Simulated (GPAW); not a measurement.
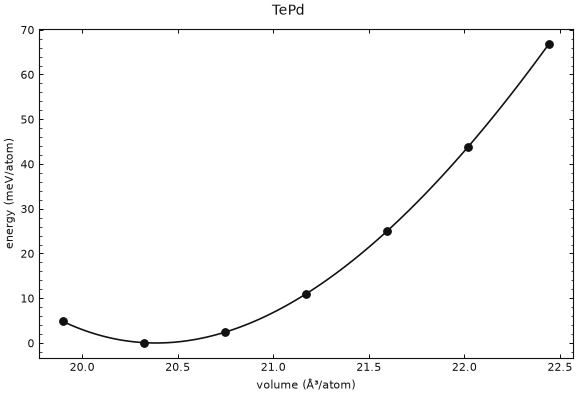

Plotted: energy against volume for TePd, space group P6_3/mmc (No. 194).

Structure:
```
Te Pd
1.0
     4.15210    0.00000    0.00000
    -2.07605    3.59582    0.00000
     0.00000    0.00000    5.67190
Te Pd
2 2
Direct
  0.66667 0.33333 0.75000
  0.33333 0.66667 0.25000
  0.00000 0.00000 0.50000
  0.00000 0.00000 0.00000
```

Method: PAW DFT in plane waves, on a grid or in atomic orbitals, no spin polarisation; energies at scaled volumes of the given cell, shape and fractions fixed, counted from the fit's minimum, third-order Birch-Murnaghan fit (GPAW 26.7.0). Level: LDA.

```tsv
setting	value
k mesh	5×5×4
occupations	Fermi–Dirac
smearing width	0.05 eV
potentials	PAW data sets made by gpaw setup for the functional
wave cutoff	600 eV
program settings	basis pw
```

This calculation gives: equilibrium volume 20.39 Å³/atom and bulk modulus 126 GPa.

Now the level changes from LDA to PBE. How do these quantities change?

The equilibrium volume rises from 20.39 to 21.93 Å³/atom (+7.6 %) and the bulk modulus falls from 126 to 98 GPa (−22 %). As usual, the local density approximation binds more tightly than this gradient-corrected functional.

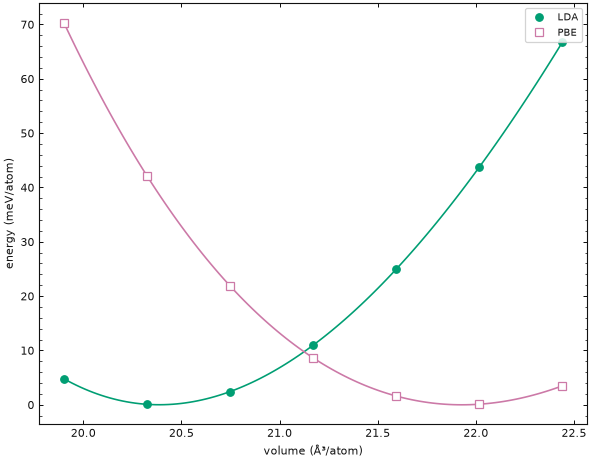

The two results together.

For both, limits of the calculation: shape and atomic fractions are frozen while scaling, which makes layered, chain and framework solids too stiff.

V0 and the bulk modulus come from third-order Birch–Murnaghan fits.

Wall time of the runs with 4 atoms in the input: LDA equation of state, 4.8 min; PBE equation of state, 5 min. They ran on one thread of Arm Neoverse V1. This isn't a like-for-like benchmark. The hosts were shared, so the times are rough.
